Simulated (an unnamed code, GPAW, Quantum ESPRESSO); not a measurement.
# Bands by layer and vacuum level of bilayer T-TaS2, part 6 of 7

How far below the vacuum do the levels of bilayer T-TaS2 lie, and where along the normal do they sit? The plain 1×1 cell leaves out the charge-density wave that the real sheet forms. Spin–orbit coupling is left out of the bands unless a step names it.

unnamed code, Quantum ESPRESSO 7.5 and GPAW 26.7.0; DFT, PBEsol, plane-wave PAW, default files, scalar-relativistic (the session's first sound run).

So far, work function, upper face (eV): step 3 (relaxing the atoms, PBEsol) 5.12; step 4 (layer-resolved bands, DOS and potential, PBEsol) 5.15; step 6 (Quantum ESPRESSO: planar potential) 5.15.

## Step 9: The same cell in GPAW

This step: DFT, PBEsol, PAW datasets of GPAW, plane waves, scalar-relativistic (GPAW 26.7.0).

GPAW, with its own PAW datasets and plane waves, is a further check on the main run's cell.

run.py

```python
import json
import numpy as np
from ase import Atoms
from ase.parallel import paropen
from gpaw import GPAW, PW, FermiDirac, Mixer, MixerDif, setup_paths

setup_paths.insert(0, '.')
atoms = Atoms(['S', 'Ta', 'S', 'S', 'Ta', 'S'],
              cell=[[3.32, 0.0, 0.0], [-1.66, 2.875204, 0.0], [0.0, 0.0, 24.145]],
              scaled_positions=[[-0.0, -0.0, 0.681926], [0.333333, 0.666667, 0.618308], [0.666667, 0.333333, 0.555156], [0.333333, 0.666667, 0.444844], [0.666667, 0.333333, 0.381692], [0.0, 0.0, 0.318074]],
              pbc=(True, True, True))
params = dict(mode=PW(420),
              xc='PBEsol',
              kpts={'size': (12, 12, 1), 'gamma': True},
              occupations=FermiDirac(0.02),
              nbands=-8,
              maxiter=200,
              txt='gs.txt',
              mixer=Mixer(0.05, 8, 80))
atoms.calc = calc = GPAW(**params)
atoms.get_potential_energy()
ef = calc.get_fermi_level()
nk, ns = len(calc.get_ibz_k_points()), calc.get_number_of_spins()
out = dict(free=atoms.get_potential_energy(force_consistent=True), ef=ef, nel=calc.get_number_of_electrons(), cell=atoms.cell[:], frac=atoms.get_scaled_positions(wrap=False),
           eig=[[calc.get_eigenvalues(k, s) for k in range(nk)] for s in range(ns)], forces=atoms.get_forces(apply_constraint=False))
out['v'] = calc.get_electrostatic_potential().mean(axis=(0, 1))
out['site_potential'] = calc.get_atomic_electrostatic_potentials()
dos = calc.dos(shift_fermi_level=False)
e = ef + np.arange(-30, 12, 0.05)
out['e'], out['dos'] = e - ef, dos.raw_dos(e, width=0.12)
kpts = [[0.333333, 0.333333, 0.0], [0.316667, 0.316667, 0.0], [0.3, 0.3, 0.0], [0.283333, 0.283333, 0.0], ..., [0.35, 0.3, 0.0]]  # list cut here
bands = calc.fixed_density(kpts=kpts, symmetry='off', txt='bands.txt', convergence={'bands': -2})
out['band_e'] = [[bands.get_eigenvalues(k, s) for k in range(len(kpts))] for s in range(ns)]
bands.write('bands.gpw', mode='all')
with paropen('out.json', 'w') as f:
    json.dump(out, f, default=lambda a: a.tolist())
```

Started as:

```bash
gpaw-setup -f PBEsol S > setup.log
gpaw-setup -f PBEsol Ta > setup.log
OMP_NUM_THREADS=1 mpirun -n 8 gpaw python run.py > run.log
```

Numbers of over 12 decimals in the logs are rounded to 6 here.

The log of the run:

```text
__  _  _
 | _ |_)|_||  |
 |__||  | ||/\| - 26.7.0

units:  Angstrom and eV
cores:  8
OpenMP: True

Versions:

Paths:

Git-hashes:

OMP_NUM_THREADS: 1

Environment variables:
  GPAW_CPUPY:          False
  GPAW_DEBUG:          False
  GPAW_MPI_BACKEND:    cgpaw
  GPAW_MPI_OPTIONS:    None
  GPAW_NO_C_EXTENSION: False
  GPAW_NO_GPU_MPI:     False
  GPAW_TRACE:          False
  GPAW_USE_GPUS:       False

Input parameters:
  mode=PW(ecut=420.0),
  kpts=MonkhorstPack(size=(12, 12, 1), gamma=True),
  maxiter=200,
  mixer=Pulay(name='pulay', nmaxold=8, beta=0.05, weight=80, sigma=0.015, g_ss=None),
  nbands=-8,
  occupations=Occupations(name='fermi-dirac', width=0.02, fixmagmom=False),
  xc=XC(name='PBEsol')

Diagonalizing LCAO Hamiltonian
Converting LCAO to pw mode

       S
         Ta

            S

         S

            Ta

       S

Atoms  # Å, Bohr magnetons
|   | symbol |         x |        y |         z |    initial magnetic moments |
|---|--------|-----------|----------|-----------|-----------------------------|
| 0 |      S |  0.000000 | 0.000000 | 16.465103 | ( 0.0000,  0.0000,  0.0000) |
| 1 |     Ta | -0.000002 | 1.916804 | 14.929047 | ( 0.0000,  0.0000,  0.0000) |
| 2 |      S |  1.660002 | 0.958400 | 13.404242 | ( 0.0000,  0.0000,  0.0000) |
| 3 |      S | -0.000002 | 1.916804 | 10.740758 | ( 0.0000,  0.0000,  0.0000) |
| 4 |     Ta |  1.660002 | 0.958400 |  9.215953 | ( 0.0000,  0.0000,  0.0000) |
| 5 |      S |  0.000000 | 0.000000 |  7.679897 | ( 0.0000,  0.0000,  0.0000) |

Unit cell  # Å
| periodic |         x |        y |         z |   lengths |     angles |
|----------|-----------|----------|-----------|-----------|------------|
|      yes |  3.320000 | 0.000000 |  0.000000 |  3.320000 |  90.000000 |
|      yes | -1.660000 | 2.875204 |  0.000000 |  3.320000 |  90.000000 |
|      yes |  0.000000 | 0.000000 | 24.145000 | 24.145000 | 120.000003 |

Number of symmetries: 2
Symmetry operations  # r_c * U_cc + t_c -> r_c
|   | kind |            matrix            |
|---|------|------------------------------|
| 0 |  E   |  1, 0, 0,  0, 1, 0,  0, 0, 1 |
| 1 |  i   | -1, 0, 0,  0,-1, 0,  0, 0,-1 |

BZ-sampling:
  Number of BZ points: 144
  Number of IBZ points: 74

  Monkhorst-Pack size: [12, 12, 1]
  Monkhorst-Pack shift: [0.041667, 0.041667, 0.0]

K-points  # in reciprocal-cell coordinates
|     |                                coordinates |     weight |
|-----|--------------------------------------------|------------|
|   0 | ( -0.00000000,  -0.00000000,   0.00000000) | 0.00694444 |
|   1 | ( -0.00000000,   0.08333333,   0.00000000) | 0.01388889 |
|   2 | ( -0.00000000,   0.16666667,   0.00000000) | 0.01388889 |
|   3 | ( -0.00000000,   0.25000000,   0.00000000) | 0.01388889 |
|   4 | ( -0.00000000,   0.33333333,   0.00000000) | 0.01388889 |
|   5 | ( -0.00000000,   0.41666667,   0.00000000) | 0.01388889 |
|   6 | ( -0.00000000,   0.50000000,   0.00000000) | 0.00694444 |
|   7 | (  0.08333333,  -0.41666667,   0.00000000) | 0.01388889 |
|   8 | (  0.08333333,  -0.33333333,   0.00000000) | 0.01388889 |
|   9 | (  0.08333333,  -0.25000000,   0.00000000) | 0.01388889 |
| ... |                                            |            |
|  73 | (  0.50000000,   0.50000000,   0.00000000) | 0.00694444 |

Plane wave coefficients: 4569
Cutoff: 420.0 eV

Spin-components: 1 (collinear spins)
Bands:           33
Projectors:      32
Spin-degeneracy: 2
Datatype:        complex128

  Storage: CPU
  Wave functions: 178_051_104 bytes (22_256_388 per core)
  Projectors: 140_282_688 bytes (17_535_336 per core)

Parallelization:
  kpt:    8
  domain: 1
  band:   1

Density:
  Valence electrons: 50.0
  Components: 1
  Grid points: [ 16  16 120]
  Charge: 0.0  # |e|

Potential:
  Grid points: [ 16  16 120]

species:
  S:
    name:    Sulfur
    Z:       16.0
    valence: 6
    core:    10
    charge:  0.0  # [|e|]
    compensation charges:
      type: gauss
      rc: 0.24  # [Å]
      lmax: 2
    cutoffs:
      filter: 1.77  # [Å]
      core: 1.66  # [Å]
    projectors
    | kind |    occ | energy [eV] | rcut [Å] |
    |------|--------|-------------|----------|
    |   3s |  2.000 |     -17.192 |    0.974 |
    |   3p |  4.000 |      -6.978 |    0.979 |
    |    s |        |      10.020 |    0.974 |
    |    p |        |      20.234 |    0.979 |
    |    d |        |       0.000 |    0.900 |

    Using partial waves for S as LCAO basis

  Ta:
    name:    Tantalum
    Z:       73.0
    valence: 13
    core:    60
    charge:  0.0  # [|e|]
    compensation charges:
      type: gauss
      rc: 0.42  # [Å]
      lmax: 2
    cutoffs:
      filter: 2.36  # [Å]
      core: 3.45  # [Å]
    projectors
    | kind |    occ | energy [eV] | rcut [Å] |
    |------|--------|-------------|----------|
    |   5s |  2.000 |     -72.818 |    1.365 |
    |   6s |  2.000 |      -5.457 |    1.365 |
    |   5p |  6.000 |     -39.444 |    1.349 |
    |   6p |  0.000 |      -1.369 |    1.349 |
    |   5d |  3.000 |      -3.632 |    1.307 |
    |    d |        |      23.579 |    1.307 |

    Using partial waves for Ta as LCAO basis

Reference energy: -891453.077937  # eV

eigensolver:
  PPCG
  Converge bands: occupied
  niter=2

density mixing:
  Pulay-Mixer
  Linear mixing parameters: 0.05
  Old densities: 8
  Fourier metric: weight=80, sigma=0.015

occupation numbers:
  Fermi-Dirac:
    width: 0.0200  # eV

poisson solver:
  ecut: 3360.0  # eV

xc functional:
  name: PBEsol with 2 nearest neighbor stencil

convergence criteria:
- Maximum [total energy] change in last 3 cyles: 0.0005 eV / valence electron
- Maximum integral of absolute [dens]ity change: 0.0001 electrons / valence electron
- Maximum integral of absolute [eigenst]ate change: 4e-08 eV^2 / valence electron
maximum number of iterations: 200

SCF iterations
|iter     |      energy | eigst |  dens |
|---------|-------------|-------|-------|
|iter:   1|  -45.949509 | +0.28 |       |
|iter:   2|  -45.828417 | -1.26 | -1.13 |
|iter:   3|  -45.202701 | -1.34 | -1.18 |
|iter:   4|  -45.061697 | -1.80 | -1.40 |
|iter:   5|  -45.021349 | -2.01 | -1.56 |
|iter:   6|  -45.048578 | -2.17 | -1.76 |
|iter:   7|  -45.019452 | -2.62 | -1.90 |
|iter:   8|  -45.019198 | -3.31 | -2.06 |
|iter:   9|  -45.019076c| -4.50 | -2.81 |
|iter:  10|  -45.019035c| -4.52 | -2.81 |
|iter:  11|  -45.018990c| -5.13 | -3.18 |
|iter:  12|  -45.018996c| -5.66 | -3.60 |
|iter:  13|  -45.018991c| -5.98 | -3.77 |
|iter:  14|  -45.018991c| -6.72 | -4.16c|
|iter:  15|  -45.018991c| -6.88 | -4.20c|
|iter:  16|  -45.018991c| -7.45c| -4.89c|

Converged in 16 steps
Energy contributions relative to reference atoms: (reference = -891453.077937)

Energy contributions:
  Kinetic:          42.086084
  Coulomb:         -45.080569
  Zero:             -0.328765
  External:          0.000000
  Xc:              -41.693878
  Entropy:          -0.003728
  Spinorbit:         0.000000
  ----------------------------
  Free energy:     -45.020855
  Extrapolated:    -45.018991

dipole moment: (-10.644650, -18.437073, -0.000024)  # |e|*Ang

Fermi level: 1.295
Eigenvalues  # (at kpt = [-0.000, -0.000, 0.000])
| band index |      eig [eV] | occ [0-2] |
|------------|---------------|-----------|
|          0 |       -67.220 |     2.000 |
|        ... |               |           |
|         16 |        -2.478 |     2.000 |
|         17 |        -2.478 |     2.000 |
|         18 |        -1.926 |     2.000 |
|         19 |        -0.573 |     2.000 |
|         20 |         0.615 |     2.000 |
|         21 |         0.615 |     2.000 |
|         22 |         0.751 |     2.000 |
|         23 |         0.751 |     2.000 |
|         24 |         1.445 |     0.001 |
|         25 |         1.445 |     0.001 |
|         26 |         1.470 |     0.000 |
|         27 |         1.470 |     0.000 |
|         28 |         1.550 |     0.000 |
|         29 |         2.115 |     0.000 |
|         30 |         5.367 |     0.000 |
|         31 |         5.367 |     0.000 |
|         32 |         5.477 |     0.000 |

No gap
No difference between direct/indirect transitions

Forces  # eV/Ang
|        x |        y |        z |
|----------|----------|----------|
| -0.00000 | -0.00000 |  0.11236 |  # S    0
|  0.00002 | -0.00001 |  0.14646 |  # Ta   1
| -0.00002 |  0.00001 |  0.00393 |  # S    2
|  0.00002 | -0.00001 | -0.00393 |  # S    3
| -0.00002 |  0.00001 | -0.14646 |  # Ta   4
|  0.00000 |  0.00000 | -0.11236 |  # S    5

  Forces:  0.189  #

Max RSS: 301.484  # MiB
```

Numbers from this step:

```yaml
free_energy: -45.02 eV
fermi_energy: 1.295 eV
work_function_upper_face: 5.163 eV
work_function_lower_face: 5.163 eV
dos_at_the_fermi_level: 2.636 states/eV/cell
```

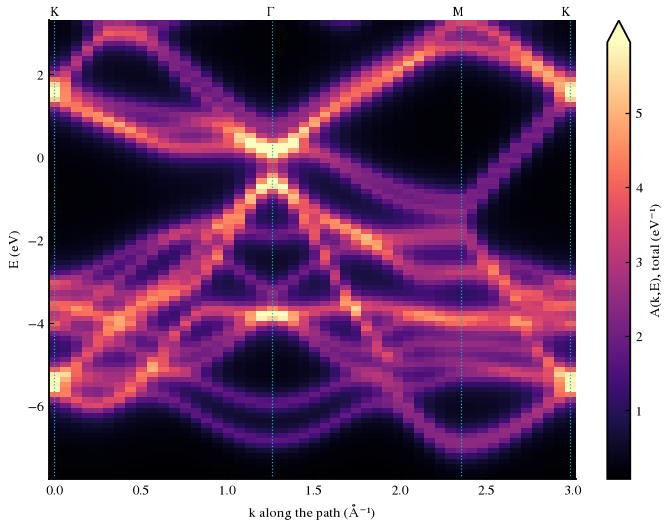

A(k,E), total over k along the path and E. Zero: Fermi level.

Peaks of A(k,E) at the labelled points: for each region the eleven nearest the zero at most, each over 6 % of that point's highest, and the highest may be left out; weight and spread sum the levels within three half widths or 0.3 eV, so near peaks share levels. Peaks of the spectral function, the first 40 of 68 rows:

| point | weight on | E (eV) | A (1/eV) | weight near the peak | rms spread of levels (eV) |
| --- | --- | --- | --- | --- | --- |
| K | total | -5.58 | 6.172 | 6 | 0.176 |
| K | total | -5.3 | 6.003 | 6 | 0.176 |
| K | total | -4.04 | 4.004 | 4 | 0.238 |
| K | total | -3.56 | 4.196 | 6 | 0.404 |
| K | total | -3.06 | 3.823 | 4 | 0.257 |
| K | total | 1.52 | 6.166 | 6 | 0.178 |
| K | top | -5.3 | 2.027 | 1.653 | 0.15 |
| K | top | -4.02 | 1.167 | 1.495 | 0.228 |
| K | top | -3.56 | 1.782 | 1.896 | 0.344 |
| K | top | -3.08 | 0.912 | 1.369 | 0.234 |
| K | top | 1.52 | 2.36 | 2.27 | 0.174 |
| K | middle | -5.6 | 3.262 | 2.695 | 0.191 |
| K | middle | -4.04 | 1.682 | 1.01 | 0.118 |
| K | middle | -3.06 | 2.012 | 1.263 | 0.114 |
| K | middle | 1.48 | 1.453 | 1.46 | 0.191 |
| Γ | total | -6.84 | 1.714 | 1 | 0 |
| Γ | total | -5.94 | 1.753 | 1 | 0 |
| Γ | total | -3.8 | 6.555 | 5 | 0.229 |
| Γ | total | -3.26 | 2.437 | 5 | 0.229 |
| Γ | total | -1.86 | 1.944 | 1 | 0 |
| Γ | total | -0.6 | 6.296 | 4 | 0.068 |
| Γ | total | 0.18 | 8.262 | 5 | 0.039 |
| Γ | total | 0.78 | 2.5 | 2 | 0.283 |
| Γ | top | -6.84 | 0.537 | 0.309 | 0 |
| Γ | top | -5.94 | 0.671 | 0.389 | 0 |
| Γ | top | -3.8 | 2.224 | 1.672 | 0.223 |
| Γ | top | -3.26 | 0.783 | 1.672 | 0.223 |
| Γ | top | -1.86 | 0.623 | 0.323 | 0 |
| Γ | top | -0.6 | 1.736 | 1.064 | 0.068 |
| Γ | top | 0.18 | 3.047 | 1.879 | 0.037 |
| Γ | middle | -6.84 | 0.64 | 0.382 | 0 |
| Γ | middle | -5.94 | 0.411 | 0.222 | 0 |
| Γ | middle | -3.8 | 2.107 | 1.655 | 0.241 |
| Γ | middle | -3.24 | 0.873 | 1.655 | 0.241 |
| Γ | middle | -1.86 | 0.697 | 0.353 | 0 |
| Γ | middle | -0.62 | 2.827 | 1.871 | 0.068 |
| Γ | middle | 0.18 | 2.167 | 1.241 | 0.042 |
| Γ | middle | 0.8 | 1.109 | 0.863 | 0.274 |
| M | total | -5.22 | 2.425 | 2 | 0.154 |
| M | total | -4.96 | 2.621 | 3 | 0.3 |

The planar mean, electrostatic potential oscillates, so the rows of the table below give means over windows of 1.86 Å about each position, cut where the curve ends. Its maxima inside the range that stand out by 2 % of the span (Å: eV): 8.4: -6.74, 10.1: -6.99, 12.1: 3.79, 14.1: -6.99, 15.8: -6.74. Its minima: 7.6: -17.2, 9.3: -21.4, 10.8: -17.4, 13.4: -17.4, 14.9: -21.4, 16.5: -17.2.

From the Fermi level. Table of planar mean, electrostatic potential by z; means over each step:

| z (Å) | planar mean, electrostatic potential (eV) |
| --- | --- |
| 0.93 | 5.16 |
| 2.79 | 5.16 |
| 4.65 | 5.15 |
| 6.51 | 1.77 |
| 8.37 | -13.5 |
| 10.23 | -12.6 |
| 12.09 | 0.798 |
| 13.95 | -12.8 |
| 15.81 | -13.4 |
| 17.67 | 2.06 |
| 19.53 | 5.15 |
| 21.39 | 5.16 |
| 23.25 | 5.16 |

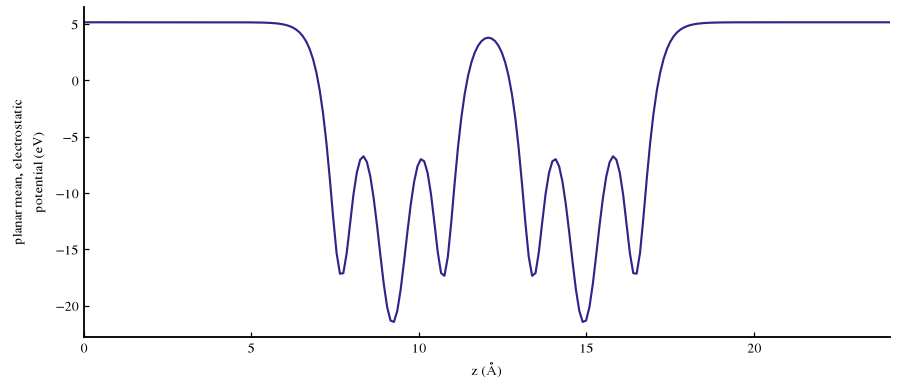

Planar mean, electrostatic potential against z.

The DOS has structure finer than the step of the table below, so its rows give means over 1 eV, whole bins alone (the curve runs from -16.2 to 3.3 eV). Peaks (eV: height): -13.0: 8.32, -5.2: 6.12, -4.6: 6.07, -3.7: 8.94, -2.6: 6.71, 2.5: 4.62, 3.0: 5.23.

Table of DOS by E, zero at the Fermi level; means over each step:

| E (eV) | DOS (states/eV/cell) |
| --- | --- |
| -15 | 0.335 |
| -14 | 1.40 |
| -13 | 6.08 |
| -12 | 0.185 |
| -11 | 0 |
| -10 | 0 |
| -9 | 0 |
| -8 | 0 |
| -7 | 0.745 |
| -6 | 3.02 |
| -5 | 5.24 |
| -4 | 6.39 |
| -3 | 4.59 |
| -2 | 3.62 |
| -1 | 1.29 |
| 0 | 2.59 |
| 1 | 2.69 |
| 2 | 3.26 |

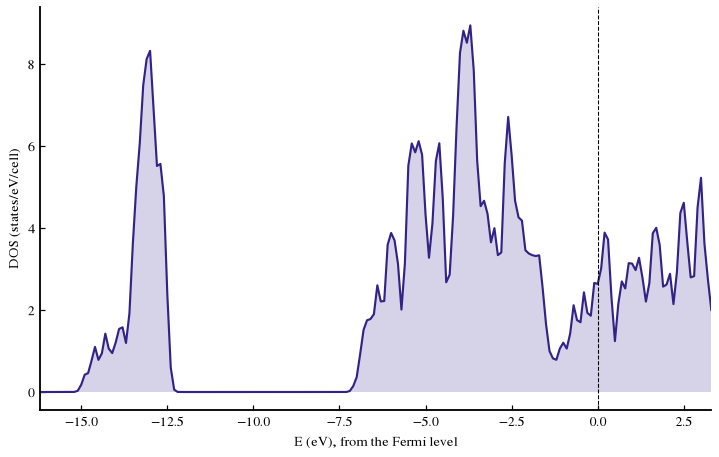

DOS, plotted against E.

Levels are drawn here with a half width of 0.2 eV, so heights of A(k,E) don't compare between steps with other widths.

(Part 6 of 7 ends here.)

[Logs are printed without paths, hosts, clocks, repeated set-up lines and the standing remarks that a program may print on its own settings, such as how far it seeks lower states.]

[Hosts, paths, dates, database ids (printed as entryN), source tags and the programs' standing remarks are cut or masked in the printed files.]

[Maps of the electrostatic potential energy from the unnamed code leave out the sawtooth potential of an applied field or a dipole correction, so their vacuum need not be flat; work functions include it.]
